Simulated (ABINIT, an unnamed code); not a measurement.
# Ca2H6Os (Fm-3m): G0W0 with ABINIT, start to end, part 2 of 3

Aim: the G0W0 gap of Ca2H6Os (Fm-3m) on PBEsol, step by step.

ABINIT 10.8.3.22 (patched build); PBEsol and many-body steps on it, plane waves. Known limits of the many-body steps: not at the basis limit; no spin polarisation; d states lean on the start; no spin-orbit coupling; coarse k mesh.

So far. Step 2 (Ground state): The gap is indirect, with the least direct gap 0.007 eV higher.

## (3) Bands along the symmetry lines

Level of this step: DFT, PBEsol, plane waves, norm-conserving pseudopotentials (ABINIT).

The cheap functional maps the bands first; the places of the edges decide which points the dearer methods must see.

run.abi reads:

```
acell 3*1.0 Angstrom
rprim 
  -0.000000000000 3.614821300000 3.614821300000
  3.614821300000 -0.000000000000 3.614821300000
  3.614821300000 3.614821300000 -0.000000000000
ntypat 3
znucl 20 1 76
natom 9
typat 1 1 2 2 2 2 2 2 3
xred 
  0.250000000000 0.250000000000 0.250000000000
  0.750000000000 0.750000000000 0.750000000000
  0.762819760000 0.237180240000 0.237180240000
  0.237180240000 0.762819760000 0.762819760000
  0.237180240000 0.762819760000 0.237180240000
  0.762819760000 0.237180240000 0.762819760000
  0.237180240000 0.237180240000 0.762819760000
  0.762819760000 0.762819760000 0.237180240000
  0.000000000000 0.000000000000 0.000000000000
pp_dirpath "pseudos"
pseudos "Ca.upf, H.upf, Os.upf"
ecut 33
iscf -2
irdden 1
kptopt 0
nkpt 26
kpt 
  0.00000000 0.00000000 0.00000000
  0.12500000 0.00000000 0.12500000
  0.25000000 0.00000000 0.25000000
  0.37500000 0.00000000 0.37500000
  0.50000000 0.00000000 0.50000000
  0.53125000 0.06250000 0.53125000
  0.56250000 0.12500000 0.56250000
  0.59375000 0.18750000 0.59375000
  0.62500000 0.25000000 0.62500000
  0.37500000 0.37500000 0.75000000
  0.28125000 0.28125000 0.56250000
  0.18750000 0.18750000 0.37500000
  0.09375000 0.09375000 0.18750000
  0.00000000 0.00000000 0.00000000
  0.12500000 0.12500000 0.12500000
  0.25000000 0.25000000 0.25000000
  0.37500000 0.37500000 0.37500000
  0.50000000 0.50000000 0.50000000
  0.50000000 0.43750000 0.56250000
  0.50000000 0.37500000 0.62500000
  0.50000000 0.31250000 0.68750000
  0.50000000 0.25000000 0.75000000
  0.50000000 0.18750000 0.68750000
  0.50000000 0.12500000 0.62500000
  0.50000000 0.06250000 0.56250000
  0.50000000 0.00000000 0.50000000
istwfk *1
nband 28
nbdbuf 2
tolwfr 1e-08
nstep 40
prtwf 0
prtvol 0
indata_prefix "in"
outdata_prefix "out"
tmpdata_prefix "tmp"
```

On the command line:

```console
$ abinit run.abi > log
```

Numbers of over 12 decimals in the logs are rounded to 6 here.

Output:

```text
.Version 10.8.3.22 of ABINIT. v10.8.2 released Aug 2026.

 Symmetries : space group Fm -3 m (#225); Bravais cF (face-center cubic)
[... echo of the input left out ...]
== DATASET  1 ==================================================================
-   mpi_nproc: 1, omp_nthreads: -1 (-1 if OMP is not activated)

--- !DatasetInfo
iteration_state: {dtset: 1, }
dimensions: {natom: 9, nkpt: 26, mband: 28, nsppol: 1, nspinor: 1, nspden: 1, mpw: 5817, }
cutoff_energies: {ecut:  33.0, pawecutdg:  -1.0, }
electrons: {nelect:   4.20000000E+01, charge:   0.00000000E+00, occopt:   1.00000000E+00, tsmear:   1.00000000E-02, }

 Real(R)+Recip(G) space primitive vectors, cartesian coordinates (Bohr,Bohr^-1):
 R(1)=  0.0000000  6.8310223  6.8310223  G(1)= -0.0731955  0.0731955  0.0731955
 R(2)=  6.8310223  0.0000000  6.8310223  G(2)=  0.0731955 -0.0731955  0.0731955
 R(3)=  6.8310223  6.8310223  0.0000000  G(3)=  0.0731955  0.0731955 -0.0731955
 Unit cell volume ucvol=  6.3751014E+02 bohr^3
 Angles (23,13,12)=  6.00000000E+01  6.00000000E+01  6.00000000E+01 degrees

 getcut: wavevector=  0.0000  0.0000  0.0000  ngfft=  50  50  50
         ecut(hartree)=     33.000   => boxcut(ratio)=   2.00226

--- Pseudopotential description ------------------------------------------------
- Ca Generated using ONCVPSP code by D. R. Hamann
- 20.00000  10.00000  180301                  znucl, zion, pspdat
12 -116133 2 -1 1746                          pspcod,pspxc,lmax,lloc,mmax
     nproj     2     2     2     0
  pspatm : epsatm=   12.46101000
         --- l  ekb(1:nproj) -->
             0   10.054847    0.973777
             1    2.998958    0.458102
             2   -3.447298   -1.091650
 pspatm: atomic psp has been read  and splines computed

- H Generated using ONCVPSP code by D. R. Hamann
-  1.00000   1.00000  180301                  znucl, zion, pspdat
12 -116133 1 -1 1180                          pspcod,pspxc,lmax,lloc,mmax
     nproj     2     1     0     0
  pspatm : epsatm=    0.35585368
         --- l  ekb(1:nproj) -->
[...]
1   -0.494138
 pspatm: atomic psp has been read  and splines computed

- Os Generated using ONCVPSP code by D. R. Hamann
- 76.00000  16.00000  180301                  znucl, zion, pspdat
12 -116133 3 -1 1328                          pspcod,pspxc,lmax,lloc,mmax
     nproj     2     2     2     2
  pspatm : epsatm=   26.11825285
         --- l  ekb(1:nproj) -->
[...]
pspatm: atomic psp has been read  and splines computed

--------------------------------------------------------------------------------

================================================================================
 prteigrs : about to open file out_EIG
 Non-SCF case, kpt    1 (  0.00000  0.00000  0.00000), residuals and eigenvalues=
  4.56E-09  2.60E-09  3.27E-09  7.25E-09  3.86E-09  7.01E-09  2.04E-09  4.11E-09
[...]
Non-SCF case, kpt   26 (  0.50000  0.00000  0.50000), residuals and eigenvalues=
[...]
-2.8707E-02 -3.7975E-03  3.7258E-02  5.2629E-02  1.0370E-01  1.0370E-01
  1.3996E-01  1.6965E-01  1.6965E-01  2.6536E-01  3.0027E-01  3.4337E-01
[...]
--- !ResultsGS
iteration_state: {dtset: 1, }
comment   : Summary of ground state results
lattice_vectors:
- [ -0.0000000,   6.8310223,   6.8310223, ]
- [  6.8310223,  -0.0000000,   6.8310223, ]
- [  6.8310223,   6.8310223,  -0.0000000, ]
lattice_lengths: [   9.66052,    9.66052,    9.66052, ]
lattice_angles: [ 60.000,  60.000,  60.000, ] # degrees, (23, 13, 12)
lattice_volume:   6.3751014E+02
convergence: {deltae:  0.000E+00, res2:  0.000E+00, residm:  9.988E-09, diffor:  0.000E+00, }
etotal    :  -1.82108426E+02
entropy   :   0.00000000E+00
fermie    :   1.69893292E-01
cartesian_stress_tensor: null
pressure_GPa: null
xred      :
- [  2.5000E-01,   2.5000E-01,   2.5000E-01, Ca]
- [  7.5000E-01,   7.5000E-01,   7.5000E-01, Ca]
- [  7.6282E-01,   2.3718E-01,   2.3718E-01,  H]
- [  2.3718E-01,   7.6282E-01,   7.6282E-01,  H]
- [  2.3718E-01,   7.6282E-01,   2.3718E-01,  H]
- [  7.6282E-01,   2.3718E-01,   7.6282E-01,  H]
- [  2.3718E-01,   2.3718E-01,   7.6282E-01,  H]
- [  7.6282E-01,   7.6282E-01,   2.3718E-01,  H]
- [  0.0000E+00,   0.0000E+00,   0.0000E+00, Os]
cartesian_forces: null
force_length_stats: {min: null, max: null, mean: null, }

 Integrated electronic density in atomic spheres:
 ------------------------------------------------
 Atom  Sphere_radius  Integrated_density
[...]
================================================================================

 ----iterations are completed or convergence reached----

 Mean square residual over all n,k,spin=   58.897E-10; max=  99.880E-10
 reduced coordinates (array xred) for    9 atoms
[...]
0.762819760000      0.762819760000      0.237180240000
       0.000000000000      0.000000000000      0.000000000000

 cartesian coordinates (angstrom) at end:
[...]
length scales=  1.889726125908  1.889726125908  1.889726125908 bohr
              =  1.000000000000  1.000000000000  1.000000000000 angstroms
 prteigrs : about to open file out_EIG
 Eigenvalues (hartree) for nkpt=  26  k points:
 kpt#   1, nband= 28, wtk=  1.00000, kpt=  0.0000  0.0000  0.0000 (reduced coord)
[...]
kpt#   2, nband= 28, wtk=  1.00000, kpt=  0.1250  0.0000  0.1250 (reduced coord)
[...]
kpt#   3, nband= 28, wtk=  1.00000, kpt=  0.2500  0.0000  0.2500 (reduced coord)
[...]
kpt#  25, nband= 28, wtk=  1.00000, kpt=  0.5000  0.0625  0.5625 (reduced coord)
[...]
0.34266    0.35240    0.39608    0.39662
 kpt#  26, nband= 28, wtk=  1.00000, kpt=  0.5000  0.0000  0.5000 (reduced coord)
[...]
-0.57256   -0.56587   -0.56587   -0.56517   -0.02871   -0.00380    0.03726    0.05263
   0.10370    0.10370    0.13996    0.16965    0.16965    0.26536    0.30027    0.34337
   0.34403    0.34403    0.39895    0.39927

== END DATASET(S) ==============================================================
================================================================================

 -outvars: echo values of variables after computation  --------
            nband          28
             nkpt          26
          spgroup         225
 [... the other variables as echoed above ...]

 Calculation completed.
```

Numbers from this step:

```yaml
gap: 2.596 eV
k_of_the_valence_top: 0.5, 0.25, 0.75
k_of_the_conduction_bottom: 0.5, 0, 0.5
least_direct_gap: 2.604 eV
```

The gap is 2.596 eV, −0.002 eV from the run before at this level.

Electronic bands along the path, in eV, zero at the top of the highest filled band:

| point | band 18 | band 19 | band 20 | band 21 | band 22 | band 23 | band 24 | band 25 |
| --- | --- | --- | --- | --- | --- | --- | --- | --- |
| Γ | -2.09 | -0.18 | -0.18 | -0.18 | 4.36 | 4.36 | 4.79 | 6.58 |
| X | -1.80 | -0.82 | -0.01 | -0.01 | 2.60 | 3.55 | 4.72 | 4.74 |
| U | -1.51 | -0.44 | -0.07 | -0.03 | 2.94 | 3.89 | 4.33 | 4.50 |
| jump to K | -1.51 | -0.44 | -0.07 | -0.03 | 2.94 | 3.89 | 4.33 | 4.50 |
| Γ | -2.09 | -0.18 | -0.18 | -0.18 | 4.36 | 4.36 | 4.79 | 6.58 |
| L | -1.34 | -0.38 | -0.14 | -0.14 | 4.04 | 4.31 | 4.31 | 4.75 |
| W | -1.71 | -0.22 | -0.22 | 0.00 | 3.08 | 4.07 | 4.07 | 4.40 |
| X | -1.80 | -0.82 | -0.01 | -0.01 | 2.60 | 3.55 | 4.72 | 4.74 |

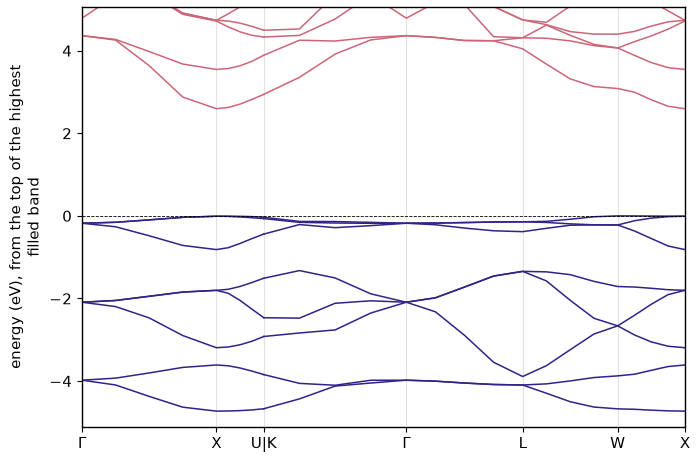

Electronic bands along the path; lines of filled and empty bands in two colours.

## (4) Empty states on the mesh, 2×2×2 mesh, 73 bands

The sums over transitions need many empty states on a uniform mesh; this step solves for them.

run.abi reads:

```
acell 3*1.0 Angstrom
rprim 
  -0.000000000000 3.614821300000 3.614821300000
  3.614821300000 -0.000000000000 3.614821300000
  3.614821300000 3.614821300000 -0.000000000000
ntypat 3
znucl 20 1 76
natom 9
typat 1 1 2 2 2 2 2 2 3
xred 
  0.250000000000 0.250000000000 0.250000000000
  0.750000000000 0.750000000000 0.750000000000
  0.762819760000 0.237180240000 0.237180240000
  0.237180240000 0.762819760000 0.762819760000
  0.237180240000 0.762819760000 0.237180240000
  0.762819760000 0.237180240000 0.762819760000
  0.237180240000 0.237180240000 0.762819760000
  0.762819760000 0.762819760000 0.237180240000
  0.000000000000 0.000000000000 0.000000000000
pp_dirpath "pseudos"
pseudos "Ca.upf, H.upf, Os.upf"
ecut 33
ngkpt 2 2 2
nshiftk 1
shiftk 0 0 0
kptopt 1
chksymbreak 0
iscf -2
irdden 1
istwfk *1
nband 73
nbdbuf 6
tolwfr 1e-09
nstep 60
prtvol 0
indata_prefix "in"
outdata_prefix "out"
tmpdata_prefix "tmp"
```

On the command line:

```console
$ abinit run.abi > log
```

Output:

```text
.Version 10.8.3.22 of ABINIT. v10.8.2 released Aug 2026.

 Symmetries : space group Fm -3 m (#225); Bravais cF (face-center cubic)
[... echo of the input left out ...]
== DATASET  1 ==================================================================
-   mpi_nproc: 1, omp_nthreads: -1 (-1 if OMP is not activated)

--- !DatasetInfo
iteration_state: {dtset: 1, }
dimensions: {natom: 9, nkpt: 3, mband: 73, nsppol: 1, nspinor: 1, nspden: 1, mpw: 5817, }
cutoff_energies: {ecut:  33.0, pawecutdg:  -1.0, }
electrons: {nelect:   4.20000000E+01, charge:   0.00000000E+00, occopt:   1.00000000E+00, tsmear:   1.00000000E-02, }

 Real(R)+Recip(G) space primitive vectors, cartesian coordinates (Bohr,Bohr^-1):
 R(1)=  0.0000000  6.8310223  6.8310223  G(1)= -0.0731955  0.0731955  0.0731955
 R(2)=  6.8310223  0.0000000  6.8310223  G(2)=  0.0731955 -0.0731955  0.0731955
 R(3)=  6.8310223  6.8310223  0.0000000  G(3)=  0.0731955  0.0731955 -0.0731955
 Unit cell volume ucvol=  6.3751014E+02 bohr^3
 Angles (23,13,12)=  6.00000000E+01  6.00000000E+01  6.00000000E+01 degrees

 getcut: wavevector=  0.0000  0.0000  0.0000  ngfft=  50  50  50
         ecut(hartree)=     33.000   => boxcut(ratio)=   2.00226

--- Pseudopotential description ------------------------------------------------
- Ca Generated using ONCVPSP code by D. R. Hamann
- 20.00000  10.00000  180301                  znucl, zion, pspdat
12 -116133 2 -1 1746                          pspcod,pspxc,lmax,lloc,mmax
     nproj     2     2     2     0
  pspatm : epsatm=   12.46101000
         --- l  ekb(1:nproj) -->
             0   10.054847    0.973777
             1    2.998958    0.458102
             2   -3.447298   -1.091650
 pspatm: atomic psp has been read  and splines computed

- H Generated using ONCVPSP code by D. R. Hamann
-  1.00000   1.00000  180301                  znucl, zion, pspdat
12 -116133 1 -1 1180                          pspcod,pspxc,lmax,lloc,mmax
     nproj     2     1     0     0
  pspatm : epsatm=    0.35585368
         --- l  ekb(1:nproj) -->
[...]
1   -0.494138
 pspatm: atomic psp has been read  and splines computed

- Os Generated using ONCVPSP code by D. R. Hamann
- 76.00000  16.00000  180301                  znucl, zion, pspdat
12 -116133 3 -1 1328                          pspcod,pspxc,lmax,lloc,mmax
     nproj     2     2     2     2
  pspatm : epsatm=   26.11825285
         --- l  ekb(1:nproj) -->
[...]
pspatm: atomic psp has been read  and splines computed

--------------------------------------------------------------------------------

================================================================================
 prteigrs : about to open file out_EIG
 Non-SCF case, kpt    1 (  0.00000  0.00000  0.00000), residuals and eigenvalues=
  3.63E-10  2.32E-10  5.36E-10  8.86E-10  5.94E-10  3.62E-10  2.30E-10  2.76E-10
[...]
6.60E-05
 -2.9098E+00 -1.4187E+00 -1.4187E+00 -1.4187E+00 -1.2638E+00 -1.2622E+00
 -5.7168E-01 -5.7168E-01 -5.7168E-01 -5.6639E-01 -5.6639E-01 -5.6639E-01
 -8.9993E-02  2.3717E-02  2.3717E-02  9.3110E-02  9.3110E-02  9.3110E-02
[...]
1.0956E+00  1.0956E+00  1.0956E+00  1.1008E+00  1.1375E+00  1.1375E+00
  1.1375E+00  1.2696E+00  1.2696E+00  1.3030E+00  1.3030E+00  1.3030E+00
  1.3167E+00
 prteigrs : prtvol=0 or 1, do not print more k-points.

--- !ResultsGS
iteration_state: {dtset: 1, }
comment   : Summary of ground state results
lattice_vectors:
- [ -0.0000000,   6.8310223,   6.8310223, ]
- [  6.8310223,  -0.0000000,   6.8310223, ]
- [  6.8310223,   6.8310223,  -0.0000000, ]
lattice_lengths: [   9.66052,    9.66052,    9.66052, ]
lattice_angles: [ 60.000,  60.000,  60.000, ] # degrees, (23, 13, 12)
lattice_volume:   6.3751014E+02
convergence: {deltae:  0.000E+00, res2:  0.000E+00, residm:  9.931E-10, diffor:  0.000E+00, }
etotal    :  -1.82108426E+02
entropy   :   0.00000000E+00
fermie    :   1.69893292E-01
cartesian_stress_tensor: null
pressure_GPa: null
xred      :
- [  2.5000E-01,   2.5000E-01,   2.5000E-01, Ca]
- [  7.5000E-01,   7.5000E-01,   7.5000E-01, Ca]
- [  7.6282E-01,   2.3718E-01,   2.3718E-01,  H]
- [  2.3718E-01,   7.6282E-01,   7.6282E-01,  H]
- [  2.3718E-01,   7.6282E-01,   2.3718E-01,  H]
- [  7.6282E-01,   2.3718E-01,   7.6282E-01,  H]
- [  2.3718E-01,   2.3718E-01,   7.6282E-01,  H]
- [  7.6282E-01,   7.6282E-01,   2.3718E-01,  H]
- [  0.0000E+00,   0.0000E+00,   0.0000E+00, Os]
cartesian_forces: null
force_length_stats: {min: null, max: null, mean: null, }

 Integrated electronic density in atomic spheres:
 ------------------------------------------------
 Atom  Sphere_radius  Integrated_density
[...]
================================================================================

 ----iterations are completed or convergence reached----

 Mean square residual over all n,k,spin=   45.830E-11; max=  99.311E-11
 reduced coordinates (array xred) for    9 atoms
[...]
0.762819760000      0.762819760000      0.237180240000
       0.000000000000      0.000000000000      0.000000000000

 cartesian coordinates (angstrom) at end:
    1      1.807411     1.807411     1.807411
    2      5.422232     5.422232     5.422232
    3      1.714728     3.614821     3.614821
[...]
8      3.614821     3.614821     5.514914
    9      0.000000     0.000000     0.000000
 length scales=  1.889726125908  1.889726125908  1.889726125908 bohr
              =  1.000000000000  1.000000000000  1.000000000000 angstroms
 prteigrs : about to open file out_EIG
 Eigenvalues (hartree) for nkpt=   3  k points:
 kpt#   1, nband= 73, wtk=  0.12500, kpt=  0.0000  0.0000  0.0000 (reduced coord)
[...]
1.02746    1.06485    1.06485    1.06485    1.09565    1.09565    1.09565    1.10081
   1.13753    1.13753    1.13753    1.26960    1.26960    1.30296    1.30298    1.30300
   1.31669
 prteigrs : prtvol=0 or 1, do not print more k-points.

== END DATASET(S) ==============================================================
================================================================================

 -outvars: echo values of variables after computation  --------
            nband          73
             nkpt           3
          spgroup         225
 [... the other variables as echoed above ...]

 Calculation completed.
```

This step gave:

```yaml
gap: 2.604 eV
k_of_the_valence_top: 0.5, 0.5, 0
k_of_the_conduction_bottom: 0.5, 0.5, 0
least_direct_gap: 2.604 eV
k_points_computed: 3
lowest_point_of_the_top_converged_band_above_the_valence_top: 26.34 eV
```

On this mesh the gap is 2.604 eV.

## (5) Screening, 2×2×2 mesh, 67 bands, screening to 98 eV

The RPA dielectric matrix is built and inverted for each q.

This step: RPA screening on PBEsol, plane waves, norm-conserving pseudopotentials.

run.abi, as its differences from that of step 4:

```diff
@@ -27,10 +27,11 @@
 chksymbreak 0
-iscf -2
-irdden 1
 istwfk *1
-nband 73
-nbdbuf 6
-tolwfr 1e-09
-nstep 60
-prtvol 0
+occopt 1
+irdwfk 1
+optdriver 3
+nband 67
+ecuteps 3.6
+inclvkb 2
+awtr 1
+symchi 1
 indata_prefix "in"
```

On the command line:

```console
$ abinit run.abi > log
```

Output:

```text
.Version 10.8.3.22 of ABINIT. v10.8.2 released Aug 2026.

 Symmetries : space group Fm -3 m (#225); Bravais cF (face-center cubic)
[... echo of the input left out ...]
== DATASET  1 ==================================================================
-   mpi_nproc: 1, omp_nthreads: -1 (-1 if OMP is not activated)

--- !DatasetInfo
iteration_state: {dtset: 1, }
dimensions: {natom: 9, nkpt: 3, mband: 67, nsppol: 1, nspinor: 1, nspden: 1, mpw: 5817, }
cutoff_energies: {ecut:  33.0, pawecutdg:  -1.0, }
electrons: {nelect:   4.20000000E+01, charge:   0.00000000E+00, occopt:   1.00000000E+00, tsmear:   1.00000000E-02, }

 SCREENING: Calculation of the susceptibility and dielectric matrices

 Based on a program developped by R.W. Godby, V. Olevano, G. Onida, and L. Reining.
 Incorporated in ABINIT by V. Olevano, G.-M. Rignanese, and M. Torrent.
.Using double precision arithmetic ; gwpc =  8

[... cell and pseudopotentials left out ...]
--------------------------------------------------------------------------------

 ==== K-mesh for the wavefunctions ====
 Number of points in the irreducible wedge :     3
[... list of points left out ...]
 Together with 48 symmetry operations and time-reversal symmetry
 yields     8 points in the full Brillouin Zone.

 ==== Q-mesh for the screening function ====
 Number of points in the irreducible wedge :     3
[... list of points left out ...]
 Together with 48 symmetry operations and time-reversal symmetry
 yields     8 points in the full Brillouin Zone.

 setmesh: FFT mesh size selected  =    36x   36x   36
          total number of points  =        46656

 vcoul_init : cutoff-mode = AUXILIARY_FUNCTION
 q-points for optical limit:   1
     1)      0.000010    0.000020    0.000030

- screening: taking advantage of time-reversal symmetry
- Maximum band index for partially occupied states nbvw = 21
- Remaining bands to be divided among processors   nbcw = 46
- Number of bands treated by each node ~46

 Number of electrons calculated from density =   42.0000; Expected =   42.0000
 average of density, n =  0.065881
 r_s =    1.5360
 omega_plasma =   24.7592 [eV]

 calculating chi0 at frequencies [eV] :
  1    0.000000E+00    0.000000E+00
  2    0.000000E+00    2.475921E+01

--------------------------------------------------------------------------------
  q-point number  1        q = ( 0.000000, 0.000000, 0.000000) [r.l.u.]
--------------------------------------------------------------------------------
[... chi0 elements left out ...]
 For q-point:  0.000010 0.000020 0.000030
  dielectric constant =   4.7275
  dielectric constant without local fields =   5.7079

  Average fulfillment of the sum rule on Im[epsilon] for q-point    1 :     46.90  [%]
[... wings left out ...]
  q-point number  2        q = ( 0.500000, 0.000000, 0.000000) [r.l.u.]
--------------------------------------------------------------------------------
[... chi0 elements left out ...]
  Average fulfillment of the sum rule on Im[epsilon] for q-point    2 :     56.61  [%]

 [... 1 further q-points ...]
```

Numbers from this step:

| Property | Result |
| --- | --- |
| ε∞ with local fields, on this mesh, along the program's q direction | 4.728 |
| the same without local fields | 5.708 |
| plasma frequency | 24.76 eV |
| plane waves in the screening matrix | 181 |

Local fields lower ε∞ by 17 %. On a Γ-centred mesh this coarse the value itself is usually too large, while a short band sum pulls it down.

(Continued in part 3 of 3.)

[Paths, hosts, dates, memory and timing lines, banners, echoed tables and standing remarks are left out of the program output.]

[Logs are printed without paths, hosts, clocks, repeated set-up lines and the standing remarks that a program may print on its own settings, such as how far it seeks lower states.]

[Runs of the session that timed out or met a known fault of the program may be left out.]

[Hosts, paths, dates, database ids (printed as entryN), source tags and the programs' standing remarks are cut or masked in the printed files.]

[G0W0 gaps are taken among the corrected bands and points alone; a level outside them can change the order at an edge.]

[Where the unnamed code stands beside ABINIT at settings called matched, ABINIT's density can come from a denser mesh and the files from another edition; pairs whose starting gaps differed by over 0.03 eV were left out, so agreement reads better than it is.]
